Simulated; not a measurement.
## Formation energy and levels of the substitutional impurity Se_O in Al2O3 (R-3c)

Wanted: the transition levels of a substitutional impurity in Al2O3 (R-3c), from a cell of 80 host atoms with 1 O taken out and 1 Se put in.

Calculated with an electronic-structure code; place-levels on PBEsol runs: charge-transition levels and formation energies with image-charge correction and potential alignment at the atomic sites; PAW set soft_1.

**What experiment says.**

For Al2O3, alpha (corundum) (high-purity reference sample), “Multi-petahertz electron interference in Cr:Al2O3 solid-state material” (2018, pmc:5906618) quotes earlier work: band gap (optical band gap of host from absorption) 8.7 eV [literature value quoted for a high-purity sample; optical absorption edge, temperature …].

Report form: the programs' logs are mostly left out.

**1. The structure**

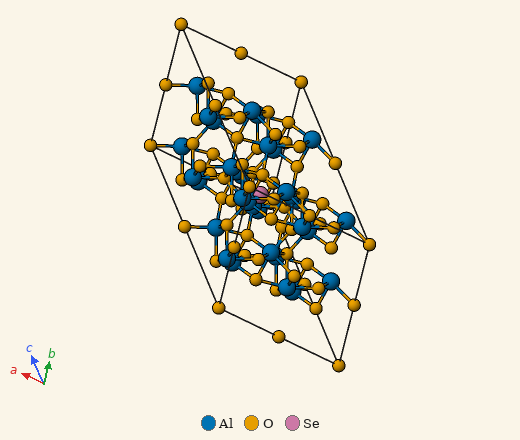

Start, viewed from a free direction; aluminium blue, oxygen orange, selenium pink. Bonds to atoms that aren't drawn are left out. Some periodic images of atoms are drawn too.

The cell holds 80 atoms: 32 Al, 47 O and 1 Se. Cell: a = 10.278 Å, b = 10.278 Å, c = 10.278 Å, α = 55.3°, β = 55.3°, γ = 55.3°. It derives from Al2O3 (space group R-3c). Nearest the centre at fractional (0.625, 0.278, 0.472): Se49 at 0.00 Å, Al2 at 1.86 Å, Al41 at 1.86 Å, Al53 at 1.97 Å, Al54 at 1.97 Å, O16 at 2.53 Å, O80 at 2.53 Å, O58 at 2.62 Å.

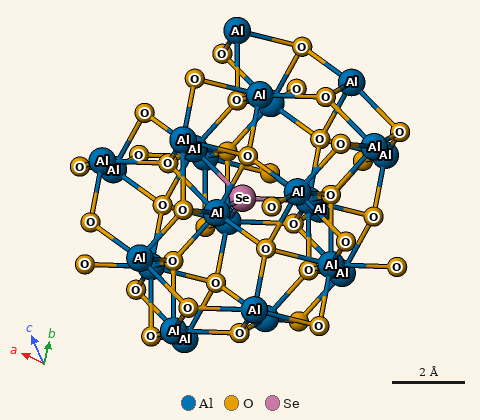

The atoms within 5 Å of the centre.

Known beforehand: the electronic dielectric constant, (3.29, 3.29, 3.26), and the static one, (9.66, 9.66, 11.75), from a response run on this crystal (DFPT, PBEsol) at that run's own cell.

The cell's shortest repeat is 9.5 Å.

**2. Charge states**

Levels follow from differences of total energies between charge states, each relaxed by itself.

Each atom starts 0.05 Å or so off its site in a random direction: a symmetric start keeps its symmetry, and would miss off-centre moves and Jahn–Teller distortions. Forces are taken at one point at (¼, ¼, ¼). The cell holds 1 electron more than the neutral one, with a uniform background that keeps it neutral on the whole. The electron count is odd, so at least one spin is unpaired; this run locks the moment at 1 μB.

The sampling was tested on the host first: at the k-points planned (1x1x1 shifted 0.25 0.25 0.25) its energy lies 0.004 eV an atom from the dense-mesh value, under the bound of 0.02 eV set for this test; that bounds the host's error, not the defect's.

One state's input; the others differ in charge, spin, start and seed, and in occupations where the table says so.

Contents of qm1_M1.relax/input.yaml:

```yaml
crystal:
  lattice:
    - [4.77330533, 2.75586912, 8.67524507]
    - [-4.77330533, 2.75586912, 8.67524507]
    - [0.0, -5.51173823, 8.67524507]
  atoms:
    - { symbol: Al, position: [0.3239766, 0.3239766, 0.3239766] }
    - { symbol: Al, position: [0.4260234, 0.4260234, 0.4260234] }
[... 8 atom lines left out ...]
    - { symbol: Al, position: [0.3239766, 0.3239766, 0.8239766] }
[... 4 atom lines left out ...]
    - { symbol: O, position: [0.47208415, 0.125, 0.77791585] }
[... 1 atom line left out ...]
    - { symbol: O, position: [0.375, 0.22208415, 0.52791585] }
[... 1 atom line left out ...]
    - { symbol: O, position: [0.27791585, 0.47208415, 0.625] }
[... 5 atom lines left out ...]
    - { symbol: O, position: [0.47208415, 0.625, 0.27791585] }
[... 14 atom lines left out ...]
    - { symbol: Al, position: [0.8239766, 0.3239766, 0.3239766] }
[... 3 atom lines left out ...]
    - { symbol: O, position: [0.72208415, 0.02791585, 0.375] }
    - { symbol: O, position: [0.97208415, 0.125, 0.27791585] }
    - { symbol: O, position: [0.52791585, 0.375, 0.22208415] }
[... 1 atom line left out ...]
    - { symbol: Se, position: [0.625, 0.27791585, 0.47208415] }
    - { symbol: O, position: [0.77791585, 0.47208415, 0.125] }
[... 2 atom lines left out ...]
    - { symbol: Al, position: [0.5739766, 0.0739766, 0.5739766] }
    - { symbol: Al, position: [0.6760234, 0.1760234, 0.6760234] }
[... 2 atom lines left out ...]
    - { symbol: O, position: [0.52791585, 0.375, 0.72208415] }
    - { symbol: O, position: [0.875, 0.22208415, 0.52791585] }
[... 3 atom lines left out ...]
    - { symbol: Al, position: [0.9260234, 0.9260234, 0.4260234] }
[... 2 atom lines left out ...]
    - { symbol: O, position: [0.72208415, 0.52791585, 0.375] }
[... 7 atom lines left out ...]
    - { symbol: Al, position: [0.5739766, 0.5739766, 0.5739766] }
[... 6 atom lines left out ...]
    - { symbol: O, position: [0.77791585, 0.97208415, 0.625] }
  host:
    repeats: [2, 2, 2]
    atoms:
      - { symbol: Al, position: [0.6479532, 0.6479532, 0.6479532] }
      - { symbol: Al, position: [0.8520468, 0.8520468, 0.8520468] }
      # ... 8 more atoms of the perfect host
total_charge: -1
basis:
  ecutwfc: 420
  xc_grid: 2
hamiltonian:
  xc: pbesol
  pseudopotentials: { kind: paw, paw: { folder: soft_1 }, xc_functional: pbe }
kpoints:
  mp_grid: { grid: [1, 1, 1], shift: [0.25, 0.25, 0.25] }
magnetization:
  spin_polarized: true
  initial_magnetization: 1
  spin_locking: { lock_magnetization: hard }
scf:
  occupations: { method: fixed }
  max_iter: 60
output:
  forces: true
  charged_corrections:
    epsilon: [3.29, 3.29, 3.26]
    static_epsilon: [9.66, 9.66, 11.75]
    defect_position: [0.625, 0.277916, 0.472084]
relax:
  f_tol: 0.02
  max_steps: 80
  random_displacement: { amplitude: 0.05, seed: 6896 }
checkpoint:
  write: "../qm1_M1.relax.run"
  compress: false
  write_wavefunctions: true
  write_every: 100000
```

The run is started by

```bash
$ dft run input.yaml --threads 4 --pin off --max-ram 7536MiB --backend cpu --events-out ev --progress --plain --runs-dir out
```

Defect states can disperse in a cell of this size, so the energy is taken again at a 2×2×2 shifted mesh, on the relaxed structure.

The run of this state that the levels use, under PBEsol:

Contents of qm1_M1.point/input.yaml:

```yaml
crystal:
  checkpoint: "../qm1_M1.relax.run"
  host: checkpoint
total_charge: -1
basis:
  ecutwfc: 420
  xc_grid: 2
hamiltonian:
  xc: pbesol
  pseudopotentials: { kind: paw, paw: { folder: soft_1 }, xc_functional: pbe }
kpoints:
  mp_grid: { grid: [2, 2, 2], shift: [0.5, 0.5, 0.5] }
magnetization:
  spin_polarized: true
  initial_magnetization: 1
  spin_locking: { lock_magnetization: hard }
scf:
  occupations: { method: fermi_dirac, width: 0.01 }
  max_iter: 60
output:
  forces: true
  eigenvalues: true
  charged_corrections:
    epsilon: [3.29, 3.29, 3.26]
    static_epsilon: [9.66, 9.66, 11.75]
    defect_position: [0.625, 0.277916, 0.472084]
  eigenstates: { localisation: true }
  populations: true
  efg: {}
  band_densities: [{ bands: [v1, v1] }, { bands: [c1, c1] }]
  write_density: true
  write_potential: true
  volumetric_format: npy
checkpoint:
  read: "../qm1_M1.relax.run"
  write: "../qm1_M1.point.run"
  compress: false
  write_wavefunctions: false
  write_every: 100000
```

Relaxations under PBEsol at one point at (¼, ¼, ¼); times on 4 threads of Arm Neoverse V1, shared host:

| charge | moment (μB) | occupations | outcome | steps | largest displacement against the far atoms (Å) | time |
| --- | --- | --- | --- | --- | --- | --- |
| −1 | 1 | fixed | converged | 6 | 0.37 | 99 s |
| 0 | 0 | fixed | converged | 6 | 0.37 | 53 s |
| +1 | 1 | fixed | converged | 8 | 0.42 | 2.5 min |

Single points under PBEsol at a 2×2×2 shifted mesh; times on 4 threads of Arm Neoverse V1, shared host:

| charge | moment (μB) | occupations | outcome | time |
| --- | --- | --- | --- | --- |
| −1 | 1 | fermi-dirac | converged | 2.7 min |
| 0 | 0 | fermi-dirac | converged | 71 s |
| +1 | 1 | fermi-dirac | converged | 2.4 min |

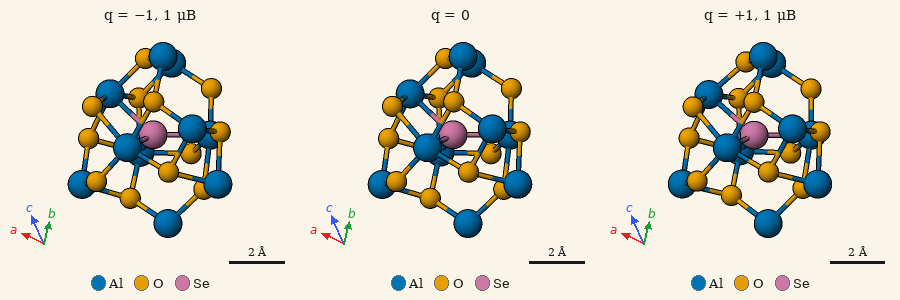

The structures near the centre after relaxation with PBEsol, by charge.

Distances (Å) from Se49 to the nearest atoms after relaxation with PBEsol:

| charge | moment (μB) | 1. | 2. | 3. | 4. | 5. | 6. |
| --- | --- | --- | --- | --- | --- | --- | --- |
| −1 | 1 | Al 2.15 | Al 2.15 | Al 2.25 | Al 2.25 | O 2.73 | O 2.73 |
| 0 | 0 | Al 2.15 | Al 2.15 | Al 2.25 | Al 2.25 | O 2.73 | O 2.73 |
| +1 | 1 | Al 2.17 | Al 2.17 | Al 2.32 | Al 2.32 | O 2.68 | O 2.68 |

**3. Placing the levels, PBEsol**

A charged cell interacts with its images and the background, and its potential has another zero than the host's. place-levels removes the first by a point-charge model, screened by the static dielectric constant since the ions have relaxed around the charge, and the second by comparing potentials at atoms far from the defect.

The host is a run of the defect-free crystal in the same cutoffs, grids and k-points, so that basis and sampling errors cancel in part in the differences. The host is run in a cell of 10 atoms on a matching mesh. Its band edges are searched through the zone by a band path, so the gap is smaller than, or equal to, that on the mesh. Chemical potentials are energies per atom of O (O2 molecule) and Se (trigonal (grey) selenium), run with the same functional and cutoff.

Contents of levels.point.yaml:

```yaml
host:
  run: host.point.run
states: [qm1_M1.point.run, q0.point.run, qp1_M1.point.run]
geometry_from:
  qm1_M1.point.run: qm1_M1.relax.run
  q0.point.run: q0.relax.run
  qp1_M1.point.run: qp1_M1.relax.run
  host.point.run: host.relax.run
chemical_potentials:
  O:
    energy: -558.291301
    dataset: <sha256 of the dataset>
  Se:
    energy: -5424.216155
    dataset: "<sha256 of the dataset>"
epsilon: [3.29, 3.29, 3.26]
static_epsilon: [9.66, 9.66, 11.75]
vertical:
  - { from: qm1_M1.point.run, to: qm1_M1.point_neutral.run }
  - { from: qp1_M1.point.run, to: qp1_M1.point_neutral.run }
```

The run is started by

```bash
$ dft place-levels levels.point.yaml -- --threads 4 --pin off --max-ram 7536MiB
```

It took 0.43 s on 4 threads of Arm Neoverse V1, shared host.

Levels between the charges placed, in eV above the valence top:

|  | gap (eV) | (+1/0) | (0/−1) |
| --- | --- | --- | --- |
| PBEsol | 6.04 | 1.45 | 6.06 |

Corrections by state:

| charge | moment (μB) | image terms and alignment (eV) | band filling (eV) | ε used | over the lowest of its charge, as the program ranks them, band filling apart (eV) |
| --- | --- | --- | --- | --- | --- |
| +1 | 1.0 | 0.492 | - | principal values (9.66, 9.66, 11.75) | 0.000 |
| 0 | 0.0 | 0.000 | - | - | 0.000 |
| −1 | 1.0 | -0.147 | -1.147 | principal values (9.66, 9.66, 11.75) | 0.000 |

The charged structures listed were also run neutral, and place-levels reads from each pair, by the potential or the spins, how wide the charge is by which they differ; that can be the carrier of either run.

| charge | rms radius (Å) | spread where it is widest against the cell (Å) | wide from (Å) | reading |
| --- | --- | --- | --- | --- |
| +1 | 1.6 | 0.96 | 1.36 | narrow |
| −1 | 6.3 | 3.81 | 1.36 | wide |

The neutral runs of these pairs need not share the spin of the lowest neutral state, and very wide values only mean spread over the cell.

From the program's caveats on the states, each cut to its opening words:

- charge −1 (1 μB): it parts from the run at its places by a charge that spreads by about 3.8 Å along one vector (1.4 Å or more is wide), by its potential at epsilon [3.29, 3.29, [...]
- charge −1 (1 μB): a band-filling correction moves a carrier to the host's band edge, which changes its energy by -1.147 eV
- charge −1 (1 μB): its displacements don't fall off away from the defect: farther atoms stand 0.016 Å off the host's places
- charge −1 (1 μB): its moments are held at its close (magnetization.spin_locking), by a field of 0.426 eV a Bohr magneton, and its energy and levels are of the state that this [...]

The host's formation energy from the elements is -3.093 eV per atom; it sets how far the chemical potentials can move.

Limit set by the element alone; other compounds of these elements are not counted. Chemical potentials from the elements' reference states: Al 0.00 eV, O -5.15 eV, Se 0.00 eV. Formation energy by charge state (Al-rich; gap 6.04 eV):

| charge | at valence top (eV) | at conduction bottom (eV) | correction included (eV) |
| --- | --- | --- | --- |
| +1 | 2.43 | 8.47 | 0.49 |
| 0 | 3.88 | 3.88 | 0.00 |
| −1 | 9.94 | 3.90 | -1.29 |

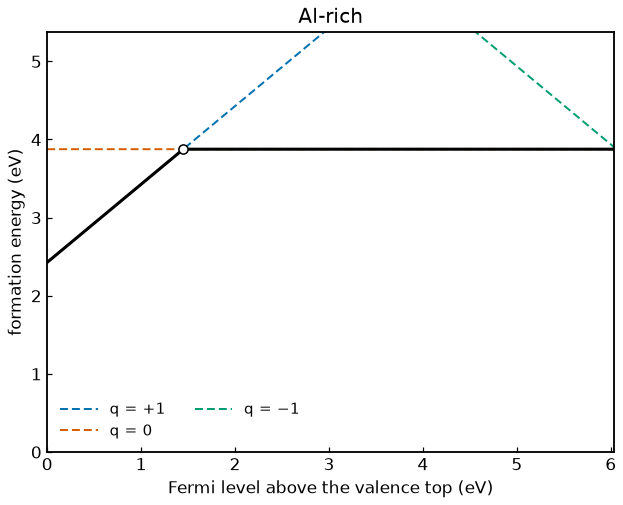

Formation energy against Fermi level; the thick line follows the lowest charge state and circles mark the transition levels.

Limit set by the element alone; other compounds of these elements are not counted. Chemical potentials from the elements' reference states: O 0.00 eV, Al -7.73 eV, Se 0.00 eV. Formation energy by charge state (O-rich; gap 6.04 eV):

| charge | at valence top (eV) | at conduction bottom (eV) | correction included (eV) |
| --- | --- | --- | --- |
| +1 | 7.58 | 13.62 | 0.49 |
| 0 | 9.03 | 9.03 | 0.00 |
| −1 | 15.09 | 9.05 | -1.29 |

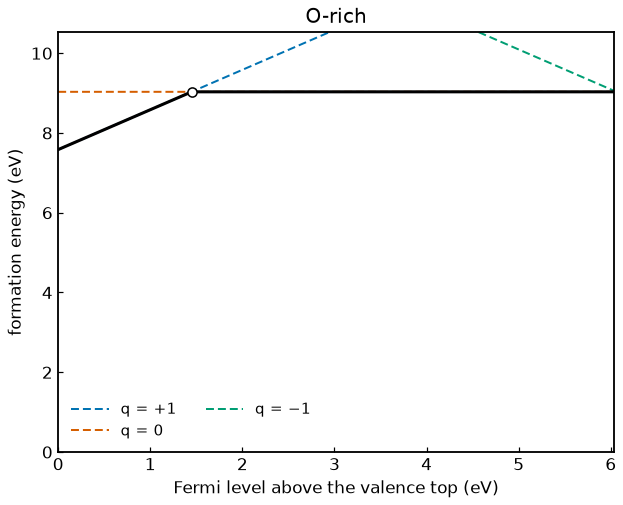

Formation energy against Fermi level; the thick line follows the lowest charge state and circles mark the transition levels.

**4. Effect of the sampling**

The relaxations' own energies give the levels at their sampling, for comparison.

Contents of levels.relax_mesh.yaml:

```yaml
host:
  run: host.relax.run
states: [qm1_M1.relax.run, q0.relax.run, qp1_M1.relax.run]
chemical_potentials:
  O:
    energy: -558.291301
    dataset: <sha256 of the dataset>
  Se:
    energy: -5424.216155
    dataset: "<sha256 of the dataset>"
```

The run is started by

```bash
$ dft place-levels levels.relax_mesh.yaml -- --threads 4 --pin off --max-ram 7536MiB
```

It took 0.14 s on 4 threads.

Levels between neighbouring charges, in eV above the valence top:

|  | gap (eV) | (+1/0) | (0/−1) |
| --- | --- | --- | --- |
| one point at (¼, ¼, ¼) | 6.04 | 1.45 | 6.06 |
| a 2×2×2 shifted mesh | 6.04 | 1.45 | 6.06 |

Going from one point at (¼, ¼, ¼) to a 2×2×2 shifted mesh moves the levels that carry no band-filling term by up to 0.01 eV and formation energies against the elements by up to 0.02 eV; band-filling terms, which differ between samplings, are in these energies.

**5. Outcome**

| Item | Value |
| --- | --- |
| gap of the host | 6.04 eV (PBEsol) |
| level (plus 1/0) | 1.45 eV above the valence top |
| level (0/minus 1) | 6.06 eV above the valence top, past the conduction bottom (7.21 eV above the valence top without the band-filling term) |
| lowest of the charges placed, just above the valence top (0.02 eV) | +1 |
| lowest of the charges placed, just below the conduction bottom (0.02 eV) | 0 |
| lowest formation energy at mid-gap of the charges run, Al-rich | 3.88 eV |
| lowest formation energy at mid-gap of the charges run, O-rich | 9.03 eV |

Of the charges placed (−1, 0 and +1), the lowest changes at 1.45 eV (+1/0) above the valence top, in a gap of 6.04 eV. Charges above +1 were not placed, so these runs say nothing of levels that involve them. States placed: +1 at 1 μB; 0 at 0 μB; −1 at 1 μB. Other spin states or structures, where not listed, weren't placed. The program finds carriers beyond a band edge of the host and adds a band-filling term at charge −1 (-1.15 eV); steps to such a charge show no bound level, and a defect level inside a band would be read the same way. Se is taken at its element; compounds, which aren't counted here, bound the chemical potentials and would shift these formation energies. Going from one point at (¼, ¼, ¼) to a 2×2×2 shifted mesh moves the levels that carry no band-filling term by up to 0.01 eV and formation energies against the elements by up to 0.02 eV; band-filling terms, which differ between samplings, are in these energies. Limits: PBEsol makes the gap too small and tends to spread out bound carriers; where a gas molecule sets a chemical potential or the host's formation energy, its binding is uncorrected.

Calculation against experiment:

| quantity | measured | PBEsol |
| --- | --- | --- |
| band gap (least gap of the host; the measured gap is an optical one, which needn't be the least gap) (eV) | 8.7 | 6.04 (-2.66 eV) |

Measured values from pmc:5906618 (2018).

Verdict: The band gap is off by -2.66 eV: a clear miss. Local and semilocal functionals usually give gaps below the measured ones. An optical gap can lie under the band gap by the exciton's binding. Zero-point and thermal motion shift the measured gap.

[Logs are printed without paths, hosts, clocks, repeated set-up lines and the standing remarks that a program may print on its own settings, such as how far it seeks lower states.]

[Hosts, paths, dates, database ids (printed as entryN), source tags and the programs' standing remarks are cut or masked in the printed files.]

[Where a table of states has a column of steps, it counts the stored structures, which are thinned; the runs took as many ionic steps or more.]

[A defect's name tells the site on which it was built; relaxed atoms can leave that site.]

[For some hosts the program warned that the k-mesh of the response run may be too coarse for force constants and the static dielectric constant; such warnings are not shown here.]
